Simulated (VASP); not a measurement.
# Neighbours in Sc₃CoC₄, shell by shell

Sc₃CoC₄ in the orthorhombic space group Immm, a = 3.438 Å, b = 4.325 Å and c = 11.943 Å. Cell and atoms were relaxed with r²SCAN in VASP.

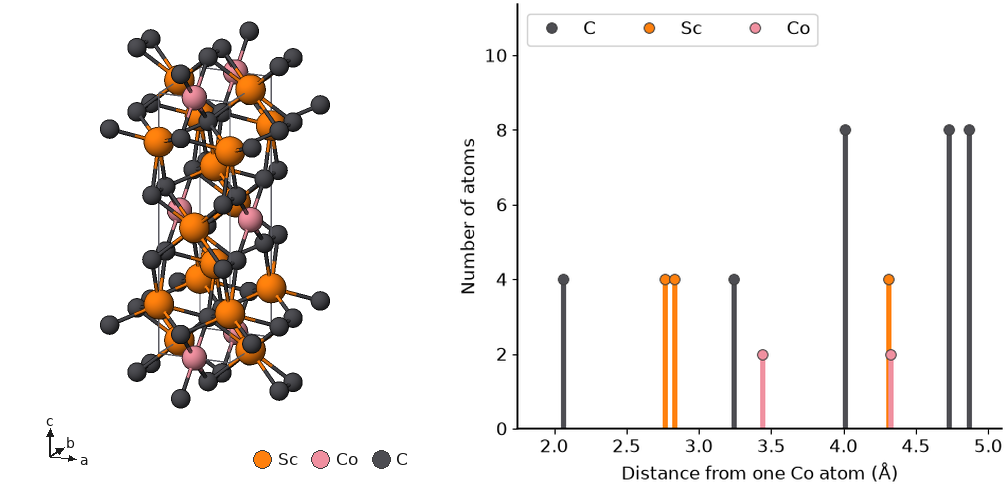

Counting outward from one Co, the atoms come in shells: 4 C at 2.06 Å, 4 Sc at 2.76 Å, 4 Sc at 2.83 Å and 4 C at 3.24 Å. A pair distribution function has its peaks at these distances, each broadened by the atoms' motion. The nearest other Co atoms lie 3.44 Å away, 1.67 times as far as the first shell.

```
distance (Å)  element  atoms
       2.059        C      4
       2.762       Sc      4
       2.829       Sc      4
       3.243        C      4
       3.438       Co      2
       4.007        C      8
       4.307       Sc      4
       4.325       Co      2
       4.726        C      8
       4.869        C      8
```

The run (VASP, cell relaxation, r2SCAN, spin-polarised, Sc3CoC4, 8 atoms, k-mesh 8×8×8, cutoff 520 eV) took 43 min on 4 MPI ranks of Intel Xeon 6975P-C (Granite Rapids), shared host.
